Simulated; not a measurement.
# H_O in HfO2 (P2_1/c), charge +1

One charge state (+1) of a hydrogen on a lattice site in HfO2 (P2_1/c), run in a cell of 96 host atoms with 1 O taken out and 1 H put in.

Main program and level: unnamed code; plane-wave PAW DFT, r2SCAN; relaxation and single points of a defect supercell at fixed charge in a uniform background.

## Step 1: The structure

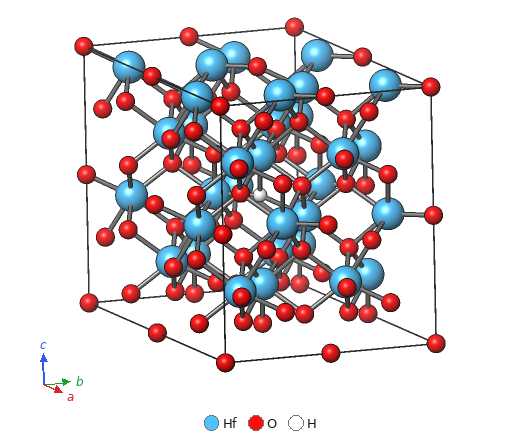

The cell as given, slightly off an axis (hafnium blue, oxygen red, hydrogen white). Bonds to atoms that aren't drawn are left out. Some periodic images of atoms are drawn too.

The cell holds 96 atoms: 32 Hf, 63 O and 1 H. Its edges and angles: a = 10.229 Å, b = 10.363 Å, c = 10.593 Å, α = 90.0°, β = 99.5°, γ = 90.0°. It derives from HfO2 (space group P2_1/c). Nearest the centre at fractional (0.535, 0.583, 0.422): H84 at 0.00 Å, Hf73 at 2.04 Å, Hf2 at 2.05 Å, Hf88 at 2.14 Å, O91 at 2.53 Å, O22 at 2.57 Å, O93 at 2.79 Å, O81 at 2.79 Å. The cell carries charge +1.

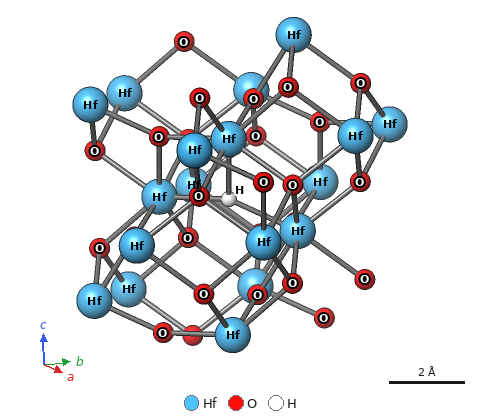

The atoms within 5 Å of the centre.

Known beforehand: the electronic dielectric constant, principal values (4.69, 5.07, 5.10), and the static one, principal values (14.94, 18.84, 20.97), from a response run on this crystal (DFPT, PBEsol) at that run's own cell.

The cell's shortest repeat is 10.2 Å.

## Step 2: Relaxation, r2SCAN

Each atom starts 0.05 Å or so off its site in a random direction. Forces are taken at one point at (¼, ¼, ¼). The cell holds 1 electron fewer than the neutral one, with a uniform background that keeps it neutral on the whole.

qp1.relax/input.yaml reads:

```yaml
crystal:
  lattice:
    - [5.1147261, 0.0, 0.00439019]
    - [0.0, 5.18131446, 0.0]
    - [-0.87521973, 0.0, 5.22383692]
  atoms:
    - { symbol: Hf, position: [0.27617736, 0.45817268, 0.70826145] }
    - { symbol: Hf, position: [0.72382264, 0.95817268, 0.79173855] }
    - { symbol: Hf, position: [0.72382264, 0.54182732, 0.29173855] }
    - { symbol: Hf, position: [0.27617736, 0.04182732, 0.20826145] }
    - { symbol: O, position: [0.44799702, 0.74237159, 0.97842199] }
    - { symbol: O, position: [0.55200298, 0.24237159, 0.52157801] }
    - { symbol: O, position: [0.55200298, 0.25762841, 0.02157801] }
    - { symbol: O, position: [0.44799702, 0.75762841, 0.47842199] }
    - { symbol: O, position: [0.06994267, 0.3334755, 0.34426316] }
    - { symbol: O, position: [0.93005733, 0.8334755, 0.15573684] }
    - { symbol: O, position: [0.93005733, 0.6665245, 0.65573684] }
    - { symbol: O, position: [0.06994267, 0.1665245, 0.84426316] }
  supercell: [2, 2, 2]
  defects: [{ substitution: { at: 83, symbol: H } }]
total_charge: 1
basis:
  ecutwfc: 500
  xc_grid: 2
hamiltonian:
  xc: r2scan
  pseudopotentials: { kind: paw, paw: { folder: soft_1 } }
kpoints:
  mp_grid: { grid: [1, 1, 1], shift: [0.25, 0.25, 0.25] }
scf:
  occupations: { method: fixed }
  max_iter: 100
output:
  forces: true
  charged_corrections:
    epsilon: [[5.04, 0.0, 0.14], [0.0, 5.07, 0.0], [0.14, 0.0, 4.75]]
    static_epsilon: [[20.65, 0.0, 1.35], [0.0, 18.84, 0.0], [1.35, 0.0, 15.26]]
relax:
  f_tol: 0.02
  max_steps: 80
  random_displacement: { amplitude: 0.05, seed: 2562 }
checkpoint:
  write: "../qp1.relax.run"
  compress: false
  write_wavefunctions: true
  write_every: 100000
```

Started as:

```console
> dft run input.yaml --threads 5 --pin off --max-ram 37683MiB --backend cuda --events-out ev --progress --plain --runs-dir out
```

Numbers of over 12 decimals in the logs are rounded to 6 here.

Log:

```text
[... repeated set-up lines and file paths are left out, and long positions are rounded to six places ...]
Engine: dft, x86_64-unknown-linux-gnu
Pseudopotentials: kind: paw
Pseudopotential: Hf, paw, valence charge 26, recommended cutoff 500 eV (meta_gga), soft_1/Hf.paw
Pseudopotential: O, paw, valence charge 6, recommended cutoff 500 eV (meta_gga), soft_1/O.paw
Pseudopotential: H, paw, valence charge 1, recommended cutoff 500 eV (meta_gga), soft_1/H.paw
Functional definition: r2SCAN
  parameter k0 = 0.174
  parameter k1 = 0.065
  parameter a1 = 4.9479
  exchange = r2scan_x(k0 = k0, k1 = k1, a1 = a1)
  correlation = r2scan_c
device memory: the entry about to start is reckoned to put 7.3 GiB on a device that reports 17.1 GiB free
GPU FFT provider: cuFFT
GPU libraries: cuBLAS 13.8.2, cuFFT 12.4.0, cuSOLVER 12.3.4
Crystal: 96 atoms, lattice volume = 1107.655 Å³
Basis set: ecut = 500 eV, 28081 PW (Γ), exchange–correlation on 150×160×160 points (8 copies of the dense FFT grid, shifted against one another)
Bands: 726, of which v1, the nominal top of the filled ones, is band 605 counted from 1 (604 counted from 0)
Symmetry: 1 space group operations
k-points: 1
Non-local potential: Hf, projectors of the file, l = 0: 3, l = 1: 2, l = 2: 2, l = 3: 3
Non-local potential: O, projectors of the file, l = 0: 2, l = 1: 2, l = 2: 1
Non-local potential: H, projectors of the file, l = 0: 2, l = 1: 1
PAW form: soft (Blöchl's): semilocal exchange-correlation on the pseudo side does not see the compensation charge
PAW frozen core: Hf, regenerated for the run's functional (the file was generated under x = pbe(κ = 0.804, μ = 0.219515), c = pbe(β = 0.066725))
PAW frozen core: O, regenerated for the run's functional (the file was generated under x = pbe(κ = 0.804, μ = 0.219515), c = pbe(β = 0.066725))
PAW one-centre angular grid: Hf, 974 points (default); XC on 224 Gauss nodes
PAW one-centre angular grid: O, 302 points (default); XC on 160 Gauss nodes
PAW one-centre angular grid: H, 302 points (default); XC on 160 Gauss nodes
Initial density: superposition of atomic densities (chi_scale 0.1, normalization cell, long waves kept (reshape's long-wave potential 0.26 eV rms))
Initial wavefunctions: pseudopotential atomic-orbital guess
GPU buffer pool allocated for 480000 grid points (all kernels)
GPU transforms: local potential: pruned to the plane-wave sphere, on 75×75×80; band sums: pruned to the plane-wave sphere, on 75×80×80
Functional: x = r2scan, c = r2scan; τ floored in thin density (d = 2e-4 eV/Å³)
SCF iter   1: F=—  HF=-539540.944439 eV  |F-HF|=—  |Δ(HF+E_count)|=         —  Δρ=9.30e-2  dr2=7.82e1  dr2_τ=5.03e0  ethr=3.10e-3  ⟨swp⟩=5.0  Hψ=1949  notcnv=0  defer=118
preconditioner: auto → Resta (q_TF=auto, 2.769 Å⁻¹)  ε∞=4.5  [insulator: Δε(μ)=3.002 eV  Ē_g=20.099 eV  n_scr=410 (ndim 8)  ℏωp=37.8 eV  f_vac=0.008  ε∞_Penn≈4.5]
SCF iter   2: F=—  HF=-539529.898149 eV  |F-HF|=—  |Δ(HF+E_count)|=    1.10e1  Δρ=4.58e-2  dr2=2.08e1  dr2_τ=1.42e0  ethr=3.10e-3  ⟨swp⟩=3.0  Hψ=1419  notcnv=0  defer=119
SCF iter   3: F=—  HF=-539528.268971 eV  |F-HF|=—  |Δ(HF+E_count)|=    1.63e0  Δρ=2.35e-2  dr2=5.46e0  dr2_τ=5.18e-1  ethr=1.72e-3  ⟨swp⟩=2.0  Hψ=1240  notcnv=0  defer=116
SCF iter   4: F=—  HF=-539527.150621 eV  |F-HF|=—  |Δ(HF+E_count)|=    1.12e0  Δρ=7.94e-3  dr2=4.78e-1  dr2_τ=3.94e-2  ethr=4.51e-4  ⟨swp⟩=3.0  Hψ=1223  notcnv=0  defer=118
SCF iter   5: F=—  HF=-539527.373955 eV  |F-HF|=—  |Δ(HF+E_count)|=   2.23e-1  Δρ=3.90e-3  dr2=1.60e-1  dr2_τ=2.23e-2  ethr=3.95e-5  ⟨swp⟩=2.0  Hψ=1089  notcnv=0  defer=119
SCF iter   6: F=—  HF=-539527.329836 eV  |F-HF|=—  |Δ(HF+E_count)|=   4.41e-2  Δρ=7.29e-4  dr2=6.68e-3  dr2_τ=6.80e-4  ethr=1.32e-5  ⟨swp⟩=2.0  Hψ=1217  notcnv=0  defer=119
SCF iter   7: F=—  HF=-539527.323193 eV  |F-HF|=—  |Δ(HF+E_count)|=   6.64e-3  Δρ=4.13e-4  dr2=1.81e-3  dr2_τ=1.77e-4  ethr=5.52e-7  ⟨swp⟩=2.0  Hψ=1333  notcnv=0  defer=119
SCF iter   8: F=—  HF=-539527.323511 eV  |F-HF|=—  |Δ(HF+E_count)|=   3.17e-4  Δρ=2.44e-4  dr2=5.04e-4  dr2_τ=6.57e-5  ethr=1.50e-7  ⟨swp⟩=2.0  Hψ=1216  notcnv=0  defer=119
SCF iter   9: F=—  HF=-539527.323006 eV  |F-HF|=—  |Δ(HF+E_count)|=   5.05e-4  Δρ=6.64e-5  dr2=4.53e-5  dr2_τ=4.18e-6  ethr=4.16e-8  ⟨swp⟩=3.0  Hψ=1438  notcnv=0  defer=119
SCF iter  10: F=—  HF=-539527.323025 eV  |F-HF|=—  |Δ(HF+E_count)|=   1.89e-5  Δρ=3.65e-5  dr2=1.24e-5  dr2_τ=1.76e-6  ethr=8.26e-10  ⟨swp⟩=5.0  Hψ=2574  notcnv=0
SCF iter  11: F=-539527.323024 eV  HF=-539527.323024 eV  |F-HF|=1.31e-7  |Δ(HF+E_count)|=   6.43e-7  Δρ=1.08e-5  dr2=8.96e-7  dr2_τ=9.68e-8  ethr=8.26e-10  ⟨swp⟩=4.0  Hψ=2434  notcnv=0
SCF 1 converged in 11 iterations: F = -539527.323024 eV  dr2 = 8.96e-7
  greatest PAW one-centre occupation: 0.999 electrons in one spin orbital (limit 2), on the Hf atom at site 36 (counted from 0), in its partial waves of l = 3
relax step   1: F+E_penalty+E_count = -539527.32302402 eV  Δ(F+E_penalty+E_count) = +0.000e0 eV  max|allowed force component| = 1.958e0 eV/Å  Δτ_max = 0.0000 Å  (11 SCF iters, dr2 threshold 1.00e-5 eV, accepted)
[... the SCF cycles and remarks between the steps are left out from here to the last step ...]
relax step   2: F+E_penalty+E_count = -539528.63634951 eV  Δ(F+E_penalty+E_count) = -1.313e0 eV  max|allowed force component| = 1.924e0 eV/Å  Δτ_max = 0.1946 Å  (7 SCF iters, dr2 threshold 1.00e-4 eV, accepted)
relax step   3: F+E_penalty+E_count = -539529.54603398 eV  Δ(F+E_penalty+E_count) = -9.097e-1 eV  max|allowed force component| = 5.069e-1 eV/Å  Δτ_max = 0.1949 Å  (6 SCF iters, dr2 threshold 1.00e-4 eV, accepted)
relax step   4: F+E_penalty+E_count = -539529.64133996 eV  Δ(F+E_penalty+E_count) = -9.531e-2 eV  max|allowed force component| = 5.601e-1 eV/Å  Δτ_max = 0.1641 Å  (7 SCF iters, dr2 threshold 1.78e-5 eV, accepted)
relax step   5: F+E_penalty+E_count = -539529.75158102 eV  Δ(F+E_penalty+E_count) = -1.102e-1 eV  max|allowed force component| = 1.486e-1 eV/Å  Δτ_max = 0.1093 Å  (6 SCF iters, dr2 threshold 2.18e-5 eV, accepted)
relax step   6: F+E_penalty+E_count = -539529.76020042 eV  Δ(F+E_penalty+E_count) = -8.619e-3 eV  max|allowed force component| = 5.003e-2 eV/Å  Δτ_max = 0.0420 Å  (7 SCF iters, dr2 threshold 1.56e-6 eV, accepted)
relax step   7: F+E_penalty+E_count = -539529.76154984 eV  Δ(F+E_penalty+E_count) = -1.349e-3 eV  max|allowed force component| = 2.563e-2 eV/Å  Δτ_max = 0.0127 Å  (8 SCF iters, accepted)
SCF iter   1: F=—  HF=-539529.754575 eV  |F-HF|=—  |Δ(HF+E_count)|=         —  Δρ=2.34e-4  dr2=3.95e-4  dr2_τ=3.47e-3  ethr=5.03e-7  ⟨swp⟩=4.0  Hψ=1570  notcnv=0  defer=119
SCF iter   2: F=—  HF=-539529.754967 eV  |F-HF|=—  |Δ(HF+E_count)|=   3.92e-4  Δρ=1.22e-4  dr2=1.05e-4  dr2_τ=6.58e-6  ethr=3.26e-8  ⟨swp⟩=2.0  Hψ=1412  notcnv=0  defer=117
SCF iter   3: F=—  HF=-539529.761663 eV  |F-HF|=—  |Δ(HF+E_count)|=   6.70e-3  Δρ=3.05e-5  dr2=7.47e-6  dr2_τ=7.10e-7  ethr=8.66e-9  ⟨swp⟩=2.0  Hψ=1212  notcnv=0  defer=117
SCF iter   4: F=—  HF=-539529.761666 eV  |F-HF|=—  |Δ(HF+E_count)|=   2.53e-6  Δρ=1.26e-5  dr2=1.43e-6  dr2_τ=1.94e-7  ethr=6.17e-10  ⟨swp⟩=2.0  Hψ=1214  notcnv=0  defer=117
SCF iter   5: F=—  HF=-539529.761664 eV  |F-HF|=—  |Δ(HF+E_count)|=   1.14e-6  Δρ=4.51e-6  dr2=1.81e-7  dr2_τ=2.16e-8  ethr=1.18e-10  ⟨swp⟩=3.0  Hψ=1220  notcnv=0  defer=117
SCF iter   6: F=-539529.761665 eV  HF=-539529.761664 eV  |F-HF|=1.14e-8  |Δ(HF+E_count)|=   8.61e-9  Δρ=2.53e-6  dr2=5.12e-8  dr2_τ=4.26e-9  ethr=8.26e-12  ⟨swp⟩=5.0  Hψ=2507  notcnv=0
SCF 8 converged in 6 iterations: F = -539529.761665 eV  dr2 = 5.12e-8
relax step   8: F+E_penalty+E_count = -539529.76166451 eV  Δ(F+E_penalty+E_count) = -1.147e-4 eV  max|allowed force component| = 1.215e-2 eV/Å  Δτ_max = 0.0060 Å  (6 SCF iters, accepted)
NSCF: frozen V_eff on 1 k-points
the band table was solved once a step of the walk had ended and its energy, with any forces and stress, was formed, with the checks that follow a solve (3051 applications of the Hamiltonian). They found nothing against the state; [...]
iter 1 solved again at ethr=4.26e-12 eV; its pass at ethr=3.10e-3 eV (dr2=5.15e-8 eV) is discarded
SCF iter   1: F=—  HF=-539529.761664 eV  |F-HF|=—  |Δ(HF+E_count)|=         —  Δρ=2.53e-6  dr2=5.13e-8  dr2_τ=4.26e-9  ethr=4.26e-12  ⟨swp⟩=2.0  Hψ=2619  notcnv=0
SCF iter   2: F=-539529.761664 eV  HF=-539529.761664 eV  |F-HF|=7.57e-9  |Δ(HF+E_count)|=   1.35e-8  Δρ=1.48e-6  dr2=2.07e-8  dr2_τ=9.37e-10  ethr=4.24e-12  ⟨swp⟩=4.0  Hψ=1941  notcnv=0
SCF 9 converged in 2 iterations: F = -539529.761664 eV  dr2 = 2.07e-8
NSCF: frozen V_eff on 1 k-points
the band table was solved once a step of the walk had ended and its energy, with any forces and stress, was formed, with the checks that follow a solve (2264 applications of the Hamiltonian). They found nothing against the state; [...]
SCF converged after 2 iterations
Free energy (F): -539529.761664 eV
Harris-Foulkes:  -539529.761664 eV  (|F-HF|=7.57e-9)
Internal energy: -539529.761664 eV  (E = F + TS)
E sigma→0 (E₀):  -539529.761664 eV
Fermi energy:    12.438166 eV
--- Per-component energies (eV) ---
  E_band       = -2353.971466
  E_kinetic    = 23679.859326
  E_local      = -237201.609145  (includes V_loc(G=0)·N_el)
  E_nonlocal   = 5216.441455
  E_hartree    = 112775.538471
  E_xc         = -12557.682694
  E_vxc        = -15439.566746  (∫ρ·V_xc dr)
  E_paw        = -257532.853505  (= ΣΔE_a)
  E_vpaw       = -5013.654053  (= ΣTr[D̂ρ^β])
  E_aug_tail   = 0.019764  (compensation charges beyond the density's cutoff)
  E_vtau       = 853.462387  (kinetic-family band-sum trace: ∫τ·v_τ [+ j·A + Jᵃ·Aᵃ] dr)
  E_ewald      = -173917.752777
  E_core_change = 8.277441  (= ΣΔE_core)
  E_smearing   = -0.000000  (= −TS)
  E_closure    = 0.000000  (closes the sum)
  E_deformation_potential = 22.128468  (in the stress; not in F)
  Σ components = -539529.761664   (vs F -539529.761664, Δ=0.00e0)
--- Forces (eV/Å), atoms counted from 1 ---
  atom   1  Hf     0.00761821    -0.00310555     0.00487165
  atom   2  Hf     0.00980645     0.00525662     0.00319587
  [... 8 atoms left out ...]
  atom  11  O      0.00075579    -0.00452492    -0.00224626
  [... 10 atoms left out ...]
  atom  22  O     -0.00454965    -0.00137395     0.00137921
  [... 12 atoms left out ...]
  atom  35  O     -0.00311899     0.00045301    -0.00614322
  [... 37 atoms left out ...]
  atom  73  Hf     0.00130909     0.00647877     0.00213252
  [... 7 atoms left out ...]
  atom  81  O      0.00077913    -0.00074825    -0.00607768
  [... 2 atoms left out ...]
  atom  84  H     -0.00637346    -0.00447208     0.00196861
  [... 3 atoms left out ...]
  atom  88  Hf    -0.00444185     0.01218029    -0.00138050
  [... 2 atoms left out ...]
  atom  91  O      0.00505196     0.00018214    -0.00148576
  [... 1 atom left out ...]
  atom  93  O      0.00027116    -0.00170683    -0.00187602
  [... 3 atoms left out ...]
  max |Σ_I F_I| component: 1.05e-3 eV/Å
--- Charged-cell corrections in eV (Makov–Payne, q = +1.000 e, ε = [[20.650, 0.000, 1.350], [0.000, 18.840, 0.000], [1.350, 0.000, 15.260]]) ---
  F (periodic)     = -539529.761664  (uncorrected; the corrections below are reported, never added to it)
  E_corr1          = +0.108513  (monopole, q²α_M/2ε̄L, of the cell on which ε is isotropic)
  F Makov-Payne    = -539529.653151  (F + E_corr1; no measured alignment; for a localised charge, not one spread in a band: unchecked)
  no potential alignment in this run, which stands beside a crystal: run the host's input off dft write-host-input, and read the two finished runs by dft place-levels (neither reads a slab, a wire or a sheet, whose cell leaves a vacuum)
--- Band table (eV) ---
  k-point 0: bands = ["-49.6505", "-49.5596", "-49.5046", "-49.4668", [... 718 left out ...] "21.7403", "21.7731", "21.7912", "21.8141"]
--- Relaxed structure (8 steps of the walk, 8 accepted, 0 SCFs on fresh bases) ---
  F+E_penalty+E_count = -539529.76166451 eV   max|allowed force component| = 1.215e-2 eV/Å
  atoms:
    - { symbol: Hf, position: [0.137485, 0.226756, 0.353563] }
    - { symbol: Hf, position: [0.354275, 0.475093, 0.394944] }
    [... 8 atoms left out ...]
    - { symbol: O, position: [0.468176, 0.340866, 0.325808] }
    [... 10 atoms left out ...]
    - { symbol: O, position: [0.465871, 0.418711, 0.572360] }
    [... 12 atoms left out ...]
    - { symbol: O, position: [0.465857, 0.827825, 0.333038] }
    [... 37 atoms left out ...]
    - { symbol: Hf, position: [0.642952, 0.734967, 0.351440] }
    [... 7 atoms left out ...]
    - { symbol: O, position: [0.533223, 0.658958, 0.181063] }
    [... 2 atoms left out ...]
    - { symbol: H, position: [0.530274, 0.583657, 0.425048] }
    [... 3 atoms left out ...]
    - { symbol: Hf, position: [0.640762, 0.517205, 0.608556] }
    [... 2 atoms left out ...]
    - { symbol: O, position: [0.763166, 0.629491, 0.506894] }
    [... 1 atom left out ...]
    - { symbol: O, position: [0.535517, 0.665751, 0.668426] }
    [... 3 atoms left out ...]
```

It took 27 s on 1 × NVIDIA H100 80GB HBM3 with 5 threads of AMD EPYC 7R13 (Zen 3), shared host; peak memory 2.7 GiB.

Relaxation path:

```
step  energy less that of the first step (eV)  largest force component (eV/Å)
   1                                   0.0000                          1.9583
   2                                  -1.3133                          1.9237
   3                                  -2.2230                          0.5069
   4                                  -2.3183                          0.5601
   5                                  -2.4286                          0.1486
   6                                  -2.4372                          0.0500
   7                                  -2.4385                          0.0256
   8                                  -2.4386                          0.0122
```

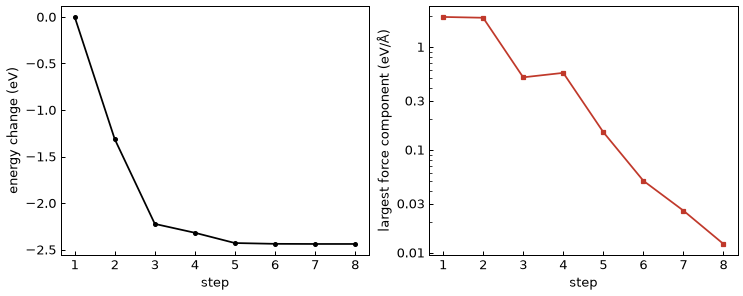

Energy and largest force along the relaxation.

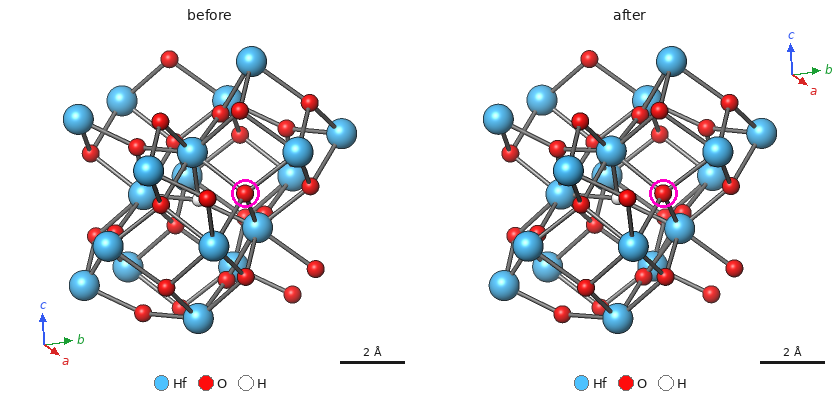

Before and after: the atoms that start within 5 Å of the centre. O91, which moves most, is ringed if it is among them.

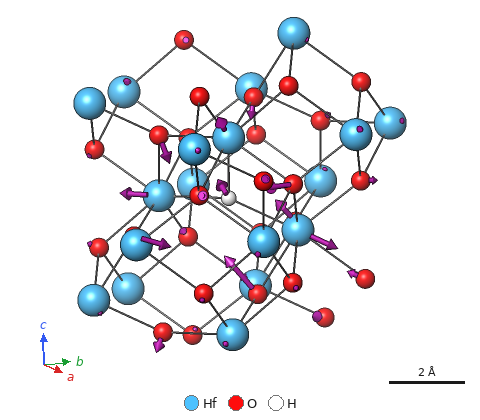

Displacements in the relaxation from the typed sites near the centre, exaggerated, the mean shift taken out; the longest in the cell stands for 0.13 Å.

The atoms that moved most (Å, from the sites as typed, ahead of the random displacement, the mean shift of all atoms taken out):

```
atom      dx      dy      dz  length
 O91  -0.127   0.008  -0.042   0.134
 O81  -0.036  -0.080   0.092   0.127
 Hf2  -0.079  -0.040  -0.011   0.090
 O11   0.033   0.080  -0.023   0.089
Hf73   0.052   0.062  -0.030   0.086
 O35  -0.003  -0.055   0.052   0.076
 O22   0.016   0.022  -0.059   0.065
 H84  -0.056   0.005   0.029   0.063
```

The largest force component ends at 0.0122 eV/Å, within the tolerance of 0.02 eV/Å. The energy fell by 2.44 eV, counted from the randomly displaced start.

Neighbours of H84 at the end:

```
atom  distance (Å)
 Hf2         2.102
Hf73         2.166
Hf88         2.193
 O91         2.444
 O22         2.476
 O81         2.705
 O93         2.707
 O35         2.752
 O11         2.760
```

(Continued in part 2 of 2.)

[Logs are printed without paths, hosts, clocks, repeated set-up lines and the standing remarks that a program may print on its own settings, such as how far it seeks lower states.]

[Hosts, paths, dates, database ids (printed as entryN), source tags and the programs' standing remarks are cut or masked in the printed files.]

[A defect's name tells the site on which it was built; relaxed atoms can leave that site.]

[For some hosts the program warned that the k-mesh of the response run may be too coarse for force constants and the static dielectric constant; such warnings are not shown here.]
